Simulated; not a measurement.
## Collinear magnetic orders of AlFe3C

Aim: find out whether AlFe3C carries moments, and which collinear order costs least.

Calculated with an electronic-structure code; PBEsol; plane-wave spin-polarised DFT, collinear, default PAW files, self-consistent single point.

## Step 1: The starting structure

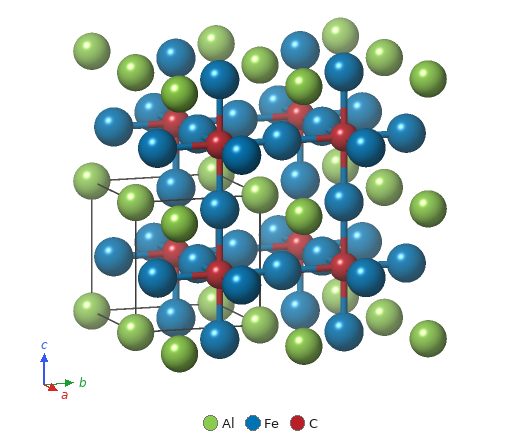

Start, viewed slightly off an axis; aluminium green, iron blue, carbon red. 2×2×2 cells are drawn. Some periodic images of atoms are drawn too.

## Step 2: Run 1 (ferro +++)

A self-consistent run from these starting moments shows which magnetic state they lead to.

All moments start parallel, the simplest order.

input.yaml

```yaml
crystal:
  lattice:
    - [3.78977536, 0.0, 0.0]
    - [0.0, 3.78977536, 0.0]
    - [0.0, 0.0, 3.78977536]
  atoms:
    - { symbol: Al, position: [0.0, 0.0, 0.0] }
    - { symbol: Fe, position: [0.0, 0.5, 0.5], spin: 2.8 }
    - { symbol: Fe, position: [0.5, 0.5, 0.0], spin: 2.8 }
    - { symbol: Fe, position: [0.5, 0.0, 0.5], spin: 2.8 }
    - { symbol: C, position: [0.5, 0.5, 0.5] }
magnetization:
  spin_polarized: true
kpoints:
  mp_grid: { grid: [10, 10, 10] }
hamiltonian:
  xc: pbesol
scf:
  occupations: { method: fermi_dirac, width: 0.1 }
  lower_state_search: "off"
checkpoint:
  write: ground.run
  compress: false
  write_wavefunctions: false
  write_every: 100000
```

Launch:

```sh
dft run input.yaml --threads 4 --pin off --max-ram 8192MiB --backend cpu --events-out ev --progress --plain --runs-dir out
```

Numbers of over 12 decimals in the logs are rounded to 6 here.

What it wrote:

```text
Engine: dft, x86_64-unknown-linux-gnu
Pseudopotentials: kind: paw
Pseudopotential: Al, paw, valence charge 3, recommended cutoff 420 eV (normal), Al.paw
Pseudopotential: Fe, paw, valence charge 16, recommended cutoff 420 eV (normal), Fe.paw
Pseudopotential: C, paw, valence charge 4, recommended cutoff 420 eV (normal), C.paw
Functional definition: PBEsol
  exchange = pbesol_x
  correlation = pbesol_c
Crystal: 5 atoms, lattice volume = 54.430 Å³
Basis set: ecut = 420 eV, 1045 PW (Γ)
Bands: 39, of which v1, the nominal top of the filled ones, is band 28 counted from 1 (27 counted from 0)
Symmetry: 48 space group operations
Space group: Pm-3m (ITA 221), of the structure as read, at distance tolerance 3.8e-5 Å
Magnetic group: BNS 221.92 (UNI 1594), of the structure as read, at distance tolerance 3.8e-5 Å
k-points: 56 of 1000
Non-local potential: Al, projectors of the file, l = 0: 2, l = 1: 2, l = 2: 1
Non-local potential: Fe, projectors of the file, l = 0: 3, l = 1: 2, l = 2: 3, l = 3: 1
Non-local potential: C, projectors of the file, l = 0: 2, l = 1: 2, l = 2: 1
PAW form: soft (Blöchl's): semilocal exchange-correlation on the pseudo side does not see the compensation charge
PAW frozen core: Al, regenerated for the run's functional, and the local potential with it (the file was generated under x = pbe(κ = 0.804, μ = 0.219515), c = pbe(β = 0.066725))
PAW frozen core: Fe, regenerated for the run's functional, and the local potential with it (the file was generated under x = pbe(κ = 0.804, μ = 0.219515), c = pbe(β = 0.066725))
PAW frozen core: C, regenerated for the run's functional, and the local potential with it (the file was generated under x = pbe(κ = 0.804, μ = 0.219515), c = pbe(β = 0.066725))
PAW one-centre angular grid: Al, 110 points (default); XC on 64 Gauss nodes
PAW one-centre angular grid: Fe, 590 points (default); XC on 64 Gauss nodes
PAW one-centre angular grid: C, 110 points (default); XC on 64 Gauss nodes
Initial density: superposition of atomic densities (chi_scale 0.1, normalization cell, long waves kept (reshape's long-wave potential 0.00 eV rms))
Starting moments: Σ|m| = 8.4 μB on 3 of 5 sites
Initial wavefunctions: pseudopotential atomic-orbital guess
Functional: x = pbesol(κ = 0.804, μ = 0.123457), c = pbesol(β = 0.046)
SCF iter   1: F=—  HF=-14118.991158 eV  |F-HF|=—  |Δ(HF+E_count)|=         —  Δρ=5.97e-2 (↑5.97e-2 ↓5.81e-2)  dr2=3.69e0  dr2_m=1.34e0  M=5.899 μB ∫|m|=6.393 μB  β_m=0.30  ethr=3.10e-3  ⟨swp⟩=6.2  Hψ=15393  notcnv=0  defer=1
preconditioner: auto → Kerker (q_TF=auto, 2.733 Å⁻¹)  [metal: Δε(μ)=0.019 eV  Ē_g=8.518 eV  σ=0.100 eV  W_gap=0.05  n_scr=18 (ndim 8)  ℏωp=28.0 eV  f_vac=0.000  D(μ)=4.19/eV (n_scr^D=56)]
spin=Collinear: Kerker preconditioning applied to the charge; magnetization (m = ρ↑ − ρ↓) channel mixes plain (no charge-response kernel on spin).
SCF iter   2: F=—  HF=-14118.830428 eV  |F-HF|=—  |Δ(HF+E_count)|=   1.61e-1  Δρ=5.17e-2 (↑5.17e-2 ↓4.60e-2)  dr2=1.84e0  dr2_m=1.01e0  M=5.593 μB ∫|m|=6.182 μB  β_m=0.30  ethr=3.10e-3  ⟨swp⟩=2.0  Hψ=6082  notcnv=0  defer=230
SCF iter   3: F=—  HF=-14118.529033 eV  |F-HF|=—  |Δ(HF+E_count)|=   3.01e-1  Δρ=4.35e-2 (↑4.35e-2 ↓4.14e-2)  dr2=1.96e-1  dr2_m=8.59e-1  M=5.208 μB ∫|m|=5.912 μB  β_m=0.30  ethr=3.10e-3  ⟨swp⟩=2.4  Hψ=7009  notcnv=0  defer=230
SCF iter   4: F=—  HF=-14118.604650 eV  |F-HF|=—  |Δ(HF+E_count)|=   7.56e-2  Δρ=3.66e-2 (↑3.66e-2 ↓3.52e-2)  dr2=7.43e-2  dr2_m=6.28e-1  M=4.988 μB ∫|m|=5.737 μB  β_m=0.30  ethr=3.56e-4  ⟨swp⟩=2.0  Hψ=5911  notcnv=0  defer=235
SCF iter   5: F=—  HF=-14118.655029 eV  |F-HF|=—  |Δ(HF+E_count)|=   5.04e-2  Δρ=3.04e-2 (↑3.00e-2 ↓3.04e-2)  dr2=2.39e-3  dr2_m=4.55e-1  M=4.803 μB ∫|m|=5.585 μB  β_m=0.30  ethr=1.35e-4  ⟨swp⟩=2.0  Hψ=6904  notcnv=0  defer=235
SCF iter   6: F=—  HF=-14118.708635 eV  |F-HF|=—  |Δ(HF+E_count)|=   5.36e-2  Δρ=2.75e-2 (↑2.72e-2 ↓2.75e-2)  dr2=1.62e-3  dr2_m=3.72e-1  M=4.609 μB ∫|m|=5.412 μB  β_m=0.30  ethr=4.35e-6  ⟨swp⟩=2.2  Hψ=6784  notcnv=0  defer=235
SCF iter   7: F=—  HF=-14118.747943 eV  |F-HF|=—  |Δ(HF+E_count)|=   3.93e-2  Δρ=2.47e-2 (↑2.47e-2 ↓2.45e-2)  dr2=2.98e-4  dr2_m=3.02e-1  M=4.442 μB ∫|m|=5.256 μB  β_m=0.30  ethr=2.95e-6  ⟨swp⟩=2.0  Hψ=6428  notcnv=0  defer=235
SCF iter   8: F=—  HF=-14118.778327 eV  |F-HF|=—  |Δ(HF+E_count)|=   3.04e-2  Δρ=2.26e-2 (↑2.26e-2 ↓2.26e-2)  dr2=6.17e-4  dr2_m=2.55e-1  M=4.280 μB ∫|m|=5.099 μB  β_m=0.30  ethr=5.41e-7  ⟨swp⟩=2.1  Hψ=7323  notcnv=0  defer=235
SCF iter   9: F=—  HF=-14118.802413 eV  |F-HF|=—  |Δ(HF+E_count)|=   2.41e-2  Δρ=2.08e-2 (↑2.08e-2 ↓2.08e-2)  dr2=7.03e-4  dr2_m=2.15e-1  M=4.135 μB ∫|m|=4.955 μB  β_m=0.30  ethr=5.41e-7  ⟨swp⟩=2.0  Hψ=7183  notcnv=0  defer=236
SCF iter  10: F=—  HF=-14118.822277 eV  |F-HF|=—  |Δ(HF+E_count)|=   1.99e-2  Δρ=1.93e-2 (↑1.93e-2 ↓1.93e-2)  dr2=1.59e-3  dr2_m=1.84e-1  M=4.000 μB ∫|m|=4.817 μB  β_m=0.30  ethr=5.41e-7  ⟨swp⟩=2.0  Hψ=7027  notcnv=0  defer=237
[...]
spin-set hold released at iteration 11 (site moments contracting): the magnetisation degrees of freedom join the quasi-Newton model from the next iteration; the mixer history was flushed
SCF iter  12: F=—  HF=-14118.851616 eV  |F-HF|=—  |Δ(HF+E_count)|=   1.33e-2  Δρ=1.62e-2 (↑1.62e-2 ↓1.61e-2)  dr2=1.09e-3  dr2_m=1.29e-1  M=3.779 μB ∫|m|=4.579 μB  β_m=0.20  ethr=5.41e-7  ⟨swp⟩=2.1  Hψ=7068  notcnv=0  defer=239
SCF iter  13: F=—  HF=-14118.886532 eV  |F-HF|=—  |Δ(HF+E_count)|=   3.49e-2  Δρ=1.08e-2 (↑1.04e-2 ↓1.08e-2)  dr2=8.31e-4  dr2_m=5.53e-2  M=3.462 μB ∫|m|=4.211 μB  β_m=0.59  ethr=5.41e-7  ⟨swp⟩=2.8  Hψ=8531  notcnv=0  defer=234
SCF iter  14: F=—  HF=-14118.909078 eV  |F-HF|=—  |Δ(HF+E_count)|=   2.25e-2  Δρ=3.04e-3 (↑1.52e-3 ↓3.04e-3)  dr2=3.67e-3  dr2_m=1.69e-3  M=2.978 μB ∫|m|=3.569 μB  β_m=0.58  ethr=5.41e-7  ⟨swp⟩=3.2  Hψ=10173  notcnv=0  defer=233
SCF iter  15: F=—  HF=-14118.909253 eV  |F-HF|=—  |Δ(HF+E_count)|=   1.75e-4  Δρ=1.36e-3 (↑1.36e-3 ↓1.01e-3)  dr2=3.61e-4  dr2_m=5.34e-4  M=3.018 μB ∫|m|=3.617 μB  β_m=0.63  ethr=5.41e-7  ⟨swp⟩=2.0  Hψ=7781  notcnv=0  defer=235
SCF iter  16: F=—  HF=-14118.909343 eV  |F-HF|=—  |Δ(HF+E_count)|=   9.01e-5  Δρ=1.11e-3 (↑9.26e-4 ↓1.11e-3)  dr2=4.88e-5  dr2_m=5.08e-4  M=3.073 μB ∫|m|=3.680 μB  β_m=0.66  ethr=5.41e-7  ⟨swp⟩=2.1  Hψ=6599  notcnv=0  defer=235
SCF iter  17: F=—  HF=-14118.909538 eV  |F-HF|=—  |Δ(HF+E_count)|=   1.95e-4  Δρ=3.42e-4 (↑2.15e-4 ↓3.42e-4)  dr2=8.11e-6  dr2_m=3.78e-5  M=3.043 μB ∫|m|=3.637 μB  β_m=0.80  ethr=8.87e-8  ⟨swp⟩=2.0  Hψ=6625  notcnv=0  defer=235
SCF iter  18: F=—  HF=-14118.909558 eV  |F-HF|=—  |Δ(HF+E_count)|=   2.00e-5  Δρ=5.67e-5 (↑3.78e-5 ↓5.67e-5)  dr2=2.24e-7  dr2_m=1.01e-6  M=3.032 μB ∫|m|=3.622 μB  β_m=0.90  ethr=1.47e-8  ⟨swp⟩=2.2  Hψ=6860  notcnv=0  defer=235
iter 19 met the thresholds in force, and the SCF goes on: an eigenvalue changes by 0.58 meV, over its tolerance of 0.50 meV (output.eigenvalues, Limitations)
SCF iter  19: F=-14118.909559 eV  HF=-14118.909559 eV  |F-HF|=2.59e-8  |Δ(HF+E_count)|=   8.22e-7  Δρ=8.29e-6 (↑8.29e-6 ↓6.49e-6)  dr2=3.52e-8  dr2_m=1.54e-8  M=3.030 μB ∫|m|=3.619 μB  β_m=0.90  ethr=1.82e-10  ⟨swp⟩=3.0  Hψ=10809  notcnv=0
SCF iter  20: F=-14118.909559 eV  HF=-14118.909559 eV  |F-HF|=4.46e-10  |Δ(HF+E_count)|=   4.55e-9  Δρ=1.71e-6 (↑1.71e-6 ↓1.11e-6)  dr2=9.59e-10  dr2_m=3.42e-10  M=3.030 μB ∫|m|=3.619 μB  ethr=6.40e-11  ⟨swp⟩=1.0  Hψ=11045  notcnv=0
SCF 1 converged in 20 iterations: F = -14118.909559 eV  dr2 = 9.59e-10
  greatest PAW one-centre occupation: 1.001 electrons in one spin orbital (limit 2), on the Fe atom at site 1 (counted from 0), in its partial waves of l = 1
SCF converged after 20 iterations
an eigenvalue changed by more than its tolerance at an iteration that met the thresholds in force, so the SCF went on 1 time: the last check found none over its tolerance
Magnetization: 3.0295 μB (29.0148 up, 25.9852 down)
Absolute magnetization: 3.6187 μB (∫|ρ↑−ρ↓|, with the PAW one-centre terms)
Spin contamination: 0.0486 ħ² per cell (⟨S²⟩ above its minimum at these occupations)
Per-site moments (μB) at R_I (Å): [(-0.082504, 1.105408), (1.008805, 0.781641168), (1.008805, 0.781641168), (1.008805, 0.781641168), (-0.091855, 0.781641168)]
Free energy (F): -14118.909559 eV
Harris-Foulkes:  -14118.909559 eV  (|F-HF|=4.46e-10)
Internal energy: -14118.748059 eV  (E = F + TS)
E sigma→0 (E₀):  -14118.828809 eV
Entropy (-TS):   -0.161500 eV (-32.300 meV/atom)
Fermi energy:    15.341406 eV
--- Per-component energies (eV) ---
  E_band       = -737.708070
  E_kinetic    = 1173.992927
  E_local      = -8022.886158  (includes V_loc(G=0)·N_el)
  E_nonlocal   = 687.937566
  E_hartree    = 3432.239076
  E_xc         = -441.554799
  E_vxc        = -546.955784  (∫ρ·V_xc dr)
  E_paw        = -4549.421208  (= ΣΔE_a)
  E_vpaw       = -894.279409  (= ΣTr[D̂ρ^β])
  E_aug_tail   = 0.002874  (compensation charges beyond the density's cutoff)
  E_ewald      = -6399.636181
  E_core_change = 0.577845  (= ΣΔE_core)
  E_smearing   = -0.161500  (= −TS)
  E_closure    = 0.000000  (closes the sum)
  Σ components = -14118.909559   (vs F -14118.909559, Δ=0.00e0)
```

Run time: 6 s. Hardware: 4 threads of Intel Xeon 6975P-C (Granite Rapids), shared host; peak memory 0.53 GiB.

Site moment by atom:

```
atom  site moment (μB)
 Al1             -0.08
 Fe2              1.01
 Fe3              1.01
 Fe4              1.01
  C5             -0.09
```

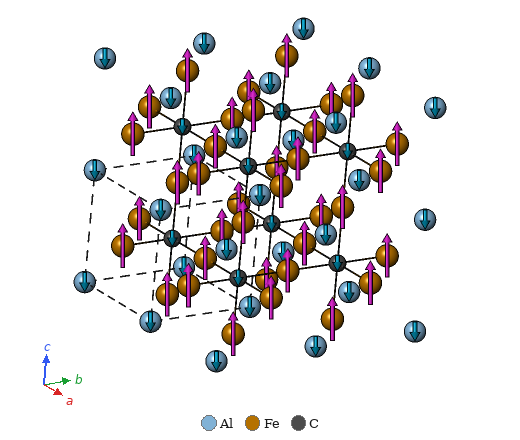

Site moment as arrows, the longest 1.01 μB. Up and down stand for the sign. Arrows give size and sign along the axis of quantisation, drawn up and down the page. Each arrow also spans its atom, so small moments look longer than they are. The two directions have two colours. 2×2×2 cells are drawn. Some periodic images of atoms are drawn too.

The run ends ferromagnetic, with moments up to 1.01 μB.

## Step 3: Start 2: ferri ++−

Now an order with opposed moments, at the same cutoff and smearing.

input.yaml: that of step 2 with these lines changed.

```diff
@@ -9,3 +9,3 @@
     - { symbol: Fe, position: [0.5, 0.5, 0.0], spin: 2.8 }
-    - { symbol: Fe, position: [0.5, 0.0, 0.5], spin: 2.8 }
+    - { symbol: Fe, position: [0.5, 0.0, 0.5], spin: -2.8 }
     - { symbol: C, position: [0.5, 0.5, 0.5] }
```

What it wrote:

```text
[...]
Crystal: 5 atoms, lattice volume = 54.430 Å³
Basis set: ecut = 420 eV, 1045 PW (Γ)
Bands: 39, of which v1, the nominal top of the filled ones, is band 28 counted from 1 (27 counted from 0)
Symmetry: 16 space group operations
[...]
k-points: 126 of 1000
[...]
Starting moments: Σ|m| = 8.4 μB on 3 of 5 sites
[...]
SCF iter   1: F=—  HF=-14118.993179 eV  |F-HF|=—  |Δ(HF+E_count)|=         —  Δρ=6.39e-2 (↑6.39e-2 ↓5.82e-2)  dr2=3.75e0  dr2_m=1.39e0  M=2.340 μB ∫|m|=6.378 μB  β_m=0.30  ethr=3.10e-3  ⟨swp⟩=5.6  Hψ=33887  notcnv=0  defer=142
[...]
SCF iter  45: F=-14118.909559 eV  HF=-14118.909559 eV  |F-HF|=1.92e-8  |Δ(HF+E_count)|=   4.37e-7  Δρ=6.75e-6 (↑1.92e-6 ↓6.75e-6)  dr2=2.27e-8  dr2_m=5.36e-9  M=3.030 μB ∫|m|=3.619 μB  ethr=1.82e-10  ⟨swp⟩=1.2  Hψ=25546  notcnv=0
SCF 1 converged in 45 iterations: F = -14118.909559 eV  dr2 = 2.27e-8
[...]
SCF converged after 45 iterations
Magnetization: 3.0296 μB (29.0148 up, 25.9852 down)
Absolute magnetization: 3.6188 μB (∫|ρ↑−ρ↓|, with the PAW one-centre terms)
[...]
Per-site moments (μB) at R_I (Å): [(-0.082508, 1.105408), (1.008804, 0.781641168), (1.008804, 0.781641168), (1.008900, 0.781641168), (-0.091862, 0.781641168)]
Free energy (F): -14118.909559 eV
[...]
Internal energy: -14118.748062 eV  (E = F + TS)
E sigma→0 (E₀):  -14118.828811 eV
Entropy (-TS):   -0.161496 eV (-32.299 meV/atom)
Fermi energy:    15.341391 eV
[...]
```

It took 22 s on 4 threads; peak memory 0.69 GiB.

Site moment by atom:

| atom | site moment (μB) |
| --- | --- |
| Al1 | -0.08 |
| Fe2 | 1.01 |
| Fe3 | 1.01 |
| Fe4 | 1.01 |
| C5 | -0.09 |

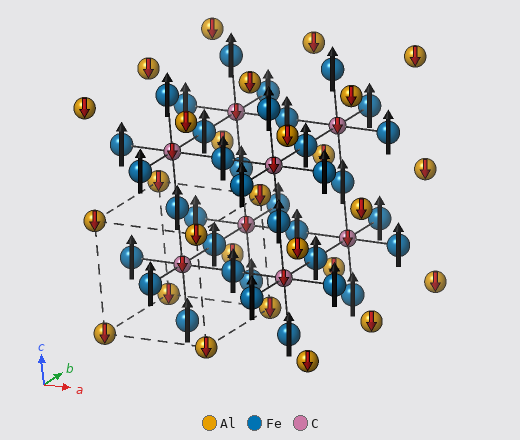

Site moment as arrows, the longest 1.01 μB. Up and down stand for the sign. Arrows give size and sign along the axis of quantisation, drawn up and down the page. Each arrow also spans its atom, so small moments look longer than they are. The two directions have two colours. 2×2×2 cells are drawn. Some periodic images of atoms are drawn too.

The run ends ferromagnetic, with moments up to 1.01 μB; some typed moments turned over.

## Step 4: Order 3, typed as antiferro q=(0,1/2,1/2) +−+−+−

Wavevectors q are in fractions of the reciprocal vectors of the first cell as typed.

The cell is doubled to 10 atoms to hold this order.

input.yaml, the sections that differ from step 3:

```yaml
crystal:
  lattice:
    - [3.78977536, 0.0, 0.0]
    - [0.0, 7.57955072, 0.0]
    - [0.0, 3.78977536, 3.78977536]
  atoms:
    - { symbol: Al, position: [0.0, 0.0, 0.0] }
    - { symbol: Al, position: [0.0, 0.5, 0.0] }
    - { symbol: Fe, position: [0.0, 0.0, 0.5], spin: 2.8 }
    - { symbol: Fe, position: [0.0, 0.5, 0.5], spin: -2.8 }
    - { symbol: Fe, position: [0.5, 0.25, 0.0], spin: 2.8 }
    - { symbol: Fe, position: [0.5, 0.75, 0.0], spin: -2.8 }
    - { symbol: Fe, position: [0.5, 0.75, 0.5], spin: 2.8 }
    - { symbol: Fe, position: [0.5, 0.25, 0.5], spin: -2.8 }
    - { symbol: C, position: [0.5, 0.0, 0.5] }
    - { symbol: C, position: [0.5, 0.5, 0.5] }
kpoints:
  mp_grid: { grid: [10, 5, 10] }
# magnetization, hamiltonian, scf, checkpoint: as in step 3
```

What it wrote:

```text
[...]
Crystal: 10 atoms, lattice volume = 108.861 Å³
Basis set: ecut = 420 eV, 2101 PW (Γ)
Bands: 77, of which v1, the nominal top of the filled ones, is band 55 counted from 1 (54 counted from 0)
Symmetry: 4 space group operations
[...]
k-points: 108 of 500 (time reversal used)
[...]
Starting moments: Σ|m| = 16.8 μB on 6 of 10 sites
[...]
Free energy (F): -28237.720201 eV
[...]
Internal energy: -28237.344685 eV  (E = F + TS)
E sigma→0 (E₀):  -28237.532443 eV
Entropy (-TS):   -0.375517 eV (-37.552 meV/atom)
Fermi energy:    15.229370 eV
[...]
[key lines of the parts left out:]
SCF converged after 23 iterations
Magnetization: 0.0000 μB (55.0000 up, 55.0000 down)
```

The job ended after 35 s (4 threads; peak memory 1.3 GiB).

Site moment by atom:

```csv
atom,site moment (μB)
Al1,0.00
Al2,0.00
Fe3,1.20
Fe4,-1.20
Fe5,0.64
Fe6,-0.64
Fe7,0.64
Fe8,-0.64
C9,-0.02
C10,0.02
```

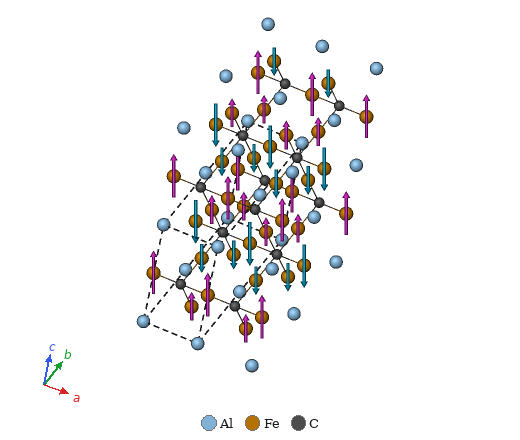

Site moment as arrows, the longest 1.20 μB. Up and down stand for the sign. Arrows give size and sign along the axis of quantisation, drawn up and down the page. The two directions have two colours. 2×1×2 cells are drawn. Some periodic images of atoms are drawn too.

The run ends antiferromagnetic, with moments up to 1.20 μB, 9.89 meV an atom above the first run in free energy.

## Step 5: Run 4 (antiferro q=(1/2,1/2,1/2) +−+−+−)

A self-consistent run from these starting moments shows which magnetic state they lead to.

This order needs a doubled cell of 10 atoms.

This run holds the same structure in another cell (a 3.790 → 7.580 Å, b 7.580 → 5.360 Å, α 45.0 → 60.0°, β 90.0 → 45.0°, γ 90.0 → 45.0°).

input.yaml, the sections that differ from step 4:

```yaml
crystal:
  lattice:
    - [7.57955072, 0.0, 0.0]
    - [3.78977536, 3.78977536, 0.0]
    - [3.78977536, 0.0, 3.78977536]
  atoms:
    - { symbol: Al, position: [0.0, 0.0, 0.0] }
    - { symbol: Al, position: [0.5, 0.0, 0.0] }
    - { symbol: Fe, position: [0.5, 0.5, 0.5], spin: 2.8 }
    - { symbol: Fe, position: [0.0, 0.5, 0.5], spin: -2.8 }
    - { symbol: Fe, position: [0.0, 0.5, 0.0], spin: 2.8 }
    - { symbol: Fe, position: [0.5, 0.5, 0.0], spin: -2.8 }
    - { symbol: Fe, position: [0.0, 0.0, 0.5], spin: 2.8 }
    - { symbol: Fe, position: [0.5, 0.0, 0.5], spin: -2.8 }
    - { symbol: C, position: [0.75, 0.5, 0.5] }
    - { symbol: C, position: [0.25, 0.5, 0.5] }
kpoints:
  mp_grid: { grid: [5, 10, 10] }
# magnetization, hamiltonian, scf, checkpoint: as in step 4
```

What it wrote:

```text
[...]
Crystal: 10 atoms, lattice volume = 108.861 Å³
Basis set: ecut = 420 eV, 2109 PW (Γ)
Bands: 77, of which v1, the nominal top of the filled ones, is band 55 counted from 1 (54 counted from 0)
Symmetry: 12 space group operations
[...]
k-points: 58 of 500
[...]
Starting moments: Σ|m| = 16.8 μB on 6 of 10 sites
[...]
Free energy (F): -28237.654402 eV
[...]
Internal energy: -28237.235659 eV  (E = F + TS)
E sigma→0 (E₀):  -28237.445031 eV
Entropy (-TS):   -0.418742 eV (-41.874 meV/atom)
Fermi energy:    15.253904 eV
[...]
[key lines of the parts left out:]
SCF converged after 21 iterations
Magnetization: 0.0000 μB (55.0000 up, 55.0000 down)
```

Wall time 12 s (4 threads); peak memory 0.97 GiB.

The run ends antiferromagnetic, with moments up to 0.791 μB, 16.5 meV an atom above the first run in free energy.

(Continued in part 2 of 2.)

[Logs and program files are shortened in this print: banners, set-up blocks, solver, clock and traceback lines can be left out without a mark of their own.]

[Logs are printed without paths, hosts, clocks, repeated set-up lines and the standing remarks that a program may print on its own settings, such as how far it seeks lower states.]

[Hosts, paths, dates, database ids (printed as entryN), source tags and the programs' standing remarks are cut or masked in the printed files.]

[Where a cell is said to come from a database of computed structures, the database is the Materials Project.]
